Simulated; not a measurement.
# Molecular dynamics of MoN$_{2}$H$_{4}$SO (part 1 of 2)

MoN$_{2}$H$_{4}$SO, computed with RKS revPBE-d3bjatm/def2-SVP.

The geometry comes from this level: PBE0-D4/def2-TZVP. Figures and captions count atoms from 1; the log counts them from 0 in places.

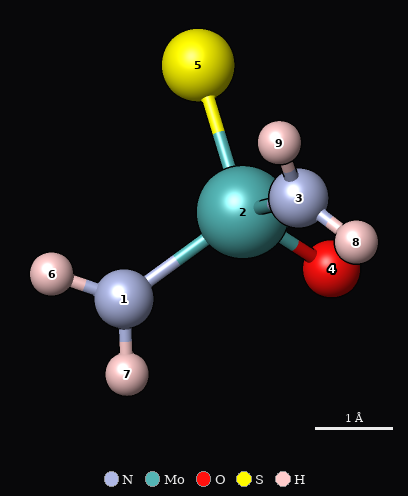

The structure as given in the input (ball-and-stick view, seen at a tilt; atoms are numbered from 1 in the order of the input). Sticks mark near contacts. Bond lengths as drawn: H–N 1.01 Å, Mo–N 1.92 Å, Mo–O 1.67 Å and Mo–S 2.12 Å.

**Results in brief**

| quantity | value |
| --- | --- |
| outcome | finished |
| mean temperature over the second half | 183 K |
| trajectory | 20 steps, 40 fs |
| ensemble | nvt_nose_hoover |
| temperature in the input | 500 K |
| time step | 2 fs |
| potential energy (last step) | −17778.8029 eV |
| mean-field energy (last step) | −17778.2090 eV |
| dispersion energy (last step) | −0.5940 eV |
| SCF solution under orbital rotations (last step) | stable |
| largest force (length of the vector) (last step) | 2.310 eV/Å |
| dipole moment (last step) | 3.60 D |
| hardware | 4 threads of Intel Xeon, 15 GiB of memory available, shared host |
| wall time | 31 s (CPU time 1.8 min) |
| peak memory | 0.19 GiB |

**Remarks**

So short a trajectory is not equilibrated. The temperature stays far from the 500 K of the thermostat over the second half: the run isn't equilibrated.

**Input**
```yaml
crystal:
  periodic: [false, false, false]
  atoms:
    - {symbol: N, position_ang: [-1.383944, 0.394732, -0.800873]}
    - {symbol: Mo, position_ang: [0.446373, -0.075573, -0.437821]}
    - {symbol: N, position_ang: [0.718670, -0.419888, 1.435770]}
    - {symbol: O, position_ang: [0.774241, -1.493268, -1.263083]}
    - {symbol: S, position_ang: [1.673772, 1.561145, -0.994975]}
    - {symbol: H, position_ang: [-1.745707, 1.335613, -0.800597]}
    - {symbol: H, position_ang: [-2.073323, -0.277250, -1.102090]}
    - {symbol: H, position_ang: [0.683963, -1.346114, 1.833873]}
    - {symbol: H, position_ang: [0.994555, 0.274200, 2.112696]}
basis:
  gaussian: {orbitals: def2-SVP}
hamiltonian: {xc: {name: revPBE}, dispersion: d3bjatm}
md: {timestep: 2 fs, n_steps: 20, ensemble: nvt_nose_hoover, temperature: 500, initial_velocities: maxwell_boltzmann, seed: 543}
```

Run as:
```bash
dft run in.yaml --threads 4 --pin off --events-out ev --progress --plain --max-ram 10444MiB
```

**Output**
```
Functional definition: revPBE
  name "revPBE"
  cite "Zhang & Yang, Phys. Rev. Lett. 80, 890 (1998) doi:10.1103/PhysRevLett.80.890"
  cite "Perdew, Burke & Ernzerhof, Phys. Rev. Lett. 77, 3865 (1996) doi:10.1103/PhysRevLett.77.3865"
  parameter kappa = 1.245
  parameter beta = 0.06672455060314922
  exchange = pbe_x(kappa = kappa, mu = beta*pi^2/3)
  correlation = pbe_c(beta = beta)
1227 factors; their error is unknown
mean field evaluation 1: about -17758.4782 eV, gradient 1.0e2 eV
mean field evaluation 2: about -17538.0017 eV, gradient 2.9e2 eV
mean field evaluation 4: about -17764.5274 eV, gradient 7.5e1 eV
mean field evaluation 8: about -17778.5988 eV, gradient 6.7e0 eV
mean field evaluation 16: about -17778.6216 eV, gradient 8.6e-2 eV
mean field -17778.62160011 eV, -653.3522930215 hartree, gradient 2.1e-5 eV, S^2 0.000000; 0 other end points of the search recorded, 0 dependent functions left out
the calculation of the forces begins
reference -17778.62169130 eV, -653.3522963728 hartree; 28, 28 occupied and 83, 83 virtual orbitals, 1227 factors
md step     0: t =     0.00 fs  T =   500.0 K  F+E_penalty+E_count = -17779.22322592 eV  E_kin = 0.452410 eV  conserved = -17778.77081593 eV  (35 SCF iters)
these checks for a lower state are left out or cut short: starts, cluster_reference, orbital_swaps, neighbouring_geometries, increment
1227 factors; their error is unknown
mean field -17778.48807097 eV, -653.3473859160 hartree, gradient 1.6e-5 eV, S^2 0.000000; 0 other end points of the search recorded, 0 dependent functions left out
[... from here on the field's lines of each further geometry are left out, up to the last ...]
md step     1: t =     2.00 fs  T =   428.2 K  F+E_penalty+E_count = -17779.08916367 eV  E_kin = 0.387406 eV  conserved = -17778.70176279 eV  (34 SCF iters, 31 dispersion substeps)
md step     2: t =     4.00 fs  T =   472.3 K  F+E_penalty+E_count = -17779.16880853 eV  E_kin = 0.427312 eV  conserved = -17778.74154591 eV  (35 SCF iters, 31 dispersion substeps)
md step     3: t =     6.00 fs  T =   392.5 K  F+E_penalty+E_count = -17779.06628362 eV  E_kin = 0.355174 eV  conserved = -17778.71122667 eV  (35 SCF iters, 31 dispersion substeps)
md step     4: t =     8.00 fs  T =   461.2 K  F+E_penalty+E_count = -17779.16750159 eV  E_kin = 0.417265 eV  conserved = -17778.75047734 eV  (34 SCF iters, 31 dispersion substeps)
md step     5: t =    10.00 fs  T =   363.1 K  F+E_penalty+E_count = -17779.01400909 eV  E_kin = 0.328541 eV  conserved = -17778.68586191 eV  (34 SCF iters, 31 dispersion substeps)
md step     6: t =    12.00 fs  T =   403.0 K  F+E_penalty+E_count = -17779.12288672 eV  E_kin = 0.364656 eV  conserved = -17778.75883480 eV  (33 SCF iters, 31 dispersion substeps)
md step     7: t =    14.00 fs  T =   304.7 K  F+E_penalty+E_count = -17778.99470058 eV  E_kin = 0.275696 eV  conserved = -17778.71985957 eV  (35 SCF iters, 31 dispersion substeps)
md step     8: t =    16.00 fs  T =   315.4 K  F+E_penalty+E_count = -17779.01363528 eV  E_kin = 0.285424 eV  conserved = -17778.72937099 eV  (34 SCF iters, 31 dispersion substeps)
md step     9: t =    18.00 fs  T =   267.1 K  F+E_penalty+E_count = -17778.97308998 eV  E_kin = 0.241643 eV  conserved = -17778.73297296 eV  (34 SCF iters, 31 dispersion substeps)
md step    10: t =    20.00 fs  T =   266.1 K  F+E_penalty+E_count = -17778.99079641 eV  E_kin = 0.240771 eV  conserved = -17778.75197637 eV  (35 SCF iters, 31 dispersion substeps)
md step    11: t =    22.00 fs  T =   268.8 K  F+E_penalty+E_count = -17778.97982946 eV  E_kin = 0.243212 eV  conserved = -17778.73908752 eV  (35 SCF iters, 31 dispersion substeps)
md step    12: t =    24.00 fs  T =   214.5 K  F+E_penalty+E_count = -17778.90938641 eV  E_kin = 0.194092 eV  conserved = -17778.71831756 eV  (34 SCF iters, 31 dispersion substeps)
md step    13: t =    26.00 fs  T =   242.2 K  F+E_penalty+E_count = -17778.99041861 eV  E_kin = 0.219103 eV  conserved = -17778.77495818 eV  (35 SCF iters, 31 dispersion substeps)
md step    14: t =    28.00 fs  T =   128.5 K  F+E_penalty+E_count = -17778.80373748 eV  E_kin = 0.116274 eV  conserved = -17778.69167772 eV  (35 SCF iters, 31 dispersion substeps)
md step    15: t =    30.00 fs  T =   198.3 K  F+E_penalty+E_count = -17778.92142810 eV  E_kin = 0.179409 eV  conserved = -17778.74683203 eV  (35 SCF iters, 31 dispersion substeps)
md step    16: t =    32.00 fs  T =    85.7 K  F+E_penalty+E_count = -17778.76935009 eV  E_kin = 0.077524 eV  conserved = -17778.69721913 eV  (36 SCF iters, 31 dispersion substeps)
md step    17: t =    34.00 fs  T =   202.0 K  F+E_penalty+E_count = -17778.93338795 eV  E_kin = 0.182737 eV  conserved = -17778.75673053 eV  (35 SCF iters, 31 dispersion substeps)
md step    18: t =    36.00 fs  T =   102.5 K  F+E_penalty+E_count = -17778.76065418 eV  E_kin = 0.092754 eV  conserved = -17778.67476957 eV  (35 SCF iters, 31 dispersion substeps)
md step    19: t =    38.00 fs  T =   189.7 K  F+E_penalty+E_count = -17778.93136367 eV  E_kin = 0.171660 eV  conserved = -17778.76742643 eV  (34 SCF iters, 31 dispersion substeps)
the calculation of the forces begins
reference -17778.20895399 eV, -653.3371285562 hartree; 28, 28 occupied and 83, 83 virtual orbitals, 1227 factors
1227 factors; their error is unknown
mean field -17778.20886524 eV, -653.3371252948 hartree, gradient 2.3e-5 eV, S^2 0.000000; 1 other end points of the search recorded, 0 dependent functions left out
the calculation of the forces begins
reference -17778.20895399 eV, -653.3371285562 hartree; 28, 28 occupied and 83, 83 virtual orbitals, 1227 factors
md step    20: t =    40.00 fs  T =   109.4 K  F+E_penalty+E_count = -17778.80283480 eV  E_kin = 0.098981 eV  conserved = -17778.71251709 eV  (36 SCF iters, 31 dispersion substeps)
```

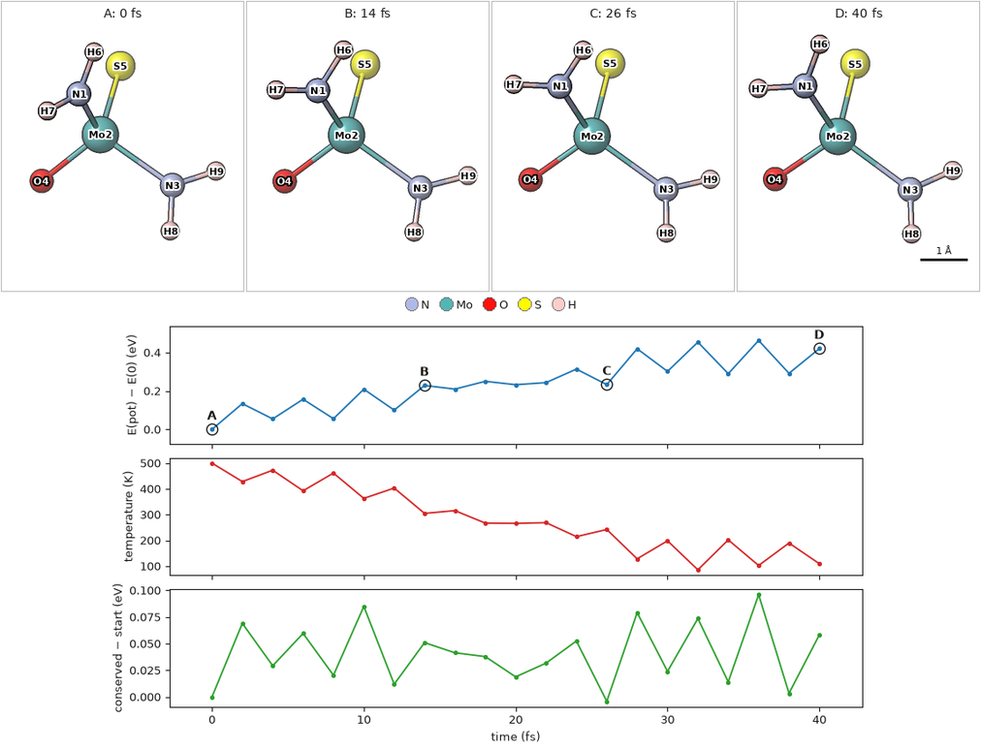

Frames of the molecular dynamics (ball-and-stick, seen at a tilt) above the curves, on which the letters mark them. The trajectory kept here has 21 frames over 40 fs. The temperature starts at 500 K, ranges from 86 to 500 K and averages 183 K over the second half. The potential energy ends 0.420 eV above its first value. The conserved quantity stays within 0.1 eV. After an unweighted best fit of the last frame on the first, the root-mean-square displacement is 0.32 Å, and H7 has moved furthest (0.67 Å).

```
Total energy: -17778.80292355 eV, -653.3589565351 hartree
Atom 0 at    -1.334482     0.472142    -1.039854 Å, force    -1.014834     1.572989     0.977143 eV/Å
Atom 1 at     0.438341    -0.096159    -0.374597 Å, force    -0.106287     0.924487    -1.302633 eV/Å
Atom 2 at     0.871489    -0.486736     1.485151 Å, force     0.608304     2.161769     0.540909 eV/Å
Atom 3 at     0.700396    -1.476221    -1.322015 Å, force     0.132412    -0.074748     0.023218 eV/Å
Atom 4 at     1.624502     1.599206    -1.044285 Å, force     0.157236    -0.483710     0.407429 eV/Å
Atom 5 at    -1.913652     1.387632    -0.966449 Å, force     1.401310    -1.731113     0.070627 eV/Å
Atom 6 at    -1.634302    -0.009458    -1.880445 Å, force    -0.291536    -0.421872    -0.368379 eV/Å
Atom 7 at     0.734517    -1.367338     1.976346 Å, force     0.116488    -0.121704     0.353575 eV/Å
Atom 8 at     1.365769     0.307280     2.034587 Å, force    -1.003095    -1.826098    -0.701889 eV/Å
Dipole moment:    -0.517471    -0.003830     0.541061 e Å
```

**Trajectory as extended XYZ (Å, eV, eV/Å), 21 frames, from step=0 to step=20**
```
9
Properties=species:S:1:pos:R:3:forces:R:3 step=0 time_fs=0.0 energy=-17779.22323 temperature=500.0
N    -1.3839    0.3947   -0.8009    0.2371  -0.0467   0.0661
Mo    0.4464   -0.0756   -0.4378   -0.3579   0.5060   0.5207
N     0.7187   -0.4199    1.4358   -0.0483   0.0617  -0.2377
O     0.7742   -1.4933   -1.2631    0.2866  -1.3147  -0.7483
S     1.6738    1.5611   -0.9950    0.5555   0.7622  -0.2446
H    -1.7457    1.3356   -0.8006   -0.2977   0.6568   0.0098
H    -2.0733   -0.2772   -1.1021   -0.5238  -0.4537  -0.2040
H     0.6840   -1.3461    1.8339   -0.0298  -0.6444   0.3227
H     0.9946    0.2742    2.1127    0.1782   0.4730   0.5152
9
Properties=species:S:1:pos:R:3:forces:R:3 step=1 time_fs=2.0 energy=-17779.08916 temperature=428.2
N    -1.3727    0.3987   -0.8193   -0.9174  -2.5368  -0.7108
Mo    0.4446   -0.0755   -0.4334   -0.0824   0.1485   0.4077
N     0.7347   -0.4190    1.4400   -0.7298  -2.4711  -1.0931
O     0.7691   -1.4942   -1.2677    0.2454  -1.0783  -0.6203
S     1.6685    1.5622   -0.9984    0.5486   0.7438  -0.2209
H    -1.6918    1.3301   -0.7774   -0.8284   1.7218   0.0184
H    -2.0952   -0.2824   -1.2046    0.9917   1.0773   0.5945
H     0.6822   -1.3631    1.8633   -0.0459   0.3017  -0.3292
H     1.0082    0.2119    2.1206    0.8183   2.0933   1.9537
9
Properties=species:S:1:pos:R:3:forces:R:3 step=2 time_fs=4.0 energy=-17779.16881 temperature=472.3
N    -1.3640    0.3956   -0.8396   -1.6338   0.2019  -0.5026
Mo    0.4427   -0.0754   -0.4289    0.2104  -0.2299   0.1985
N     0.7486   -0.4249    1.4413    0.3100  -0.1969   1.8558
O     0.7645   -1.4977   -1.2738    0.1741  -0.7101  -0.4109
S     1.6639    1.5641   -1.0020    0.5414   0.7090  -0.2022
H    -1.6696    1.3906   -0.7535   -0.0769  -0.8449  -0.1812
H    -2.0792   -0.2464   -1.2844    0.8084   0.9567   0.6177
H     0.6788   -1.3685    1.8802   -0.0431   0.4702  -0.4820
H     1.0532    0.2298    2.2034   -0.2905  -0.3560  -0.8932
9
Properties=species:S:1:pos:R:3:forces:R:3 step=3 time_fs=6.0 energy=-17779.06628 temperature=392.5
N    -1.3598    0.3931   -0.8613   -0.3027   2.5669   0.7520
Mo    0.4410   -0.0754   -0.4242    0.4549  -0.6240  -0.0241
N     0.7635   -0.4313    1.4476    0.6845   1.3149   2.4067
O     0.7604   -1.5029   -1.2809    0.0825  -0.2458  -0.1349
S     1.6599    1.5668   -1.0059    0.4960   0.6183  -0.1606
H    -1.6503    1.4187   -0.7366    0.1742  -1.7739  -0.3359
H    -2.0322   -0.1737   -1.3405   -0.8007  -0.4729  -0.4258
H     0.6736   -1.3559    1.8786   -0.0993  -0.2457  -0.1543
H     1.0870    0.2340    2.2519   -0.6893  -1.1377  -1.9231
9
Properties=species:S:1:pos:R:3:forces:R:3 step=4 time_fs=8.0 energy=-17779.16750 temperature=461.2
N    -1.3564    0.3976   -0.8810    0.3902   1.2738   0.9212
Mo    0.4394   -0.0756   -0.4196    0.6635  -1.0443  -0.2296
N     0.7802   -0.4341    1.4606    0.1368   0.7624   0.7093
O     0.7565   -1.5087   -1.2883   -0.0042   0.2290   0.1557
S     1.6565    1.5703   -1.0100    0.4146   0.4830  -0.0914
H    -1.6244    1.3789   -0.7325   -0.2522  -0.1559  -0.1421
H    -2.0158   -0.1191   -1.4129   -1.0221  -0.7754  -0.7043
H     0.6647   -1.3527    1.8710   -0.1531  -0.6932   0.0531
H     1.0945    0.1946    2.2269   -0.1737  -0.0794  -0.6720
```
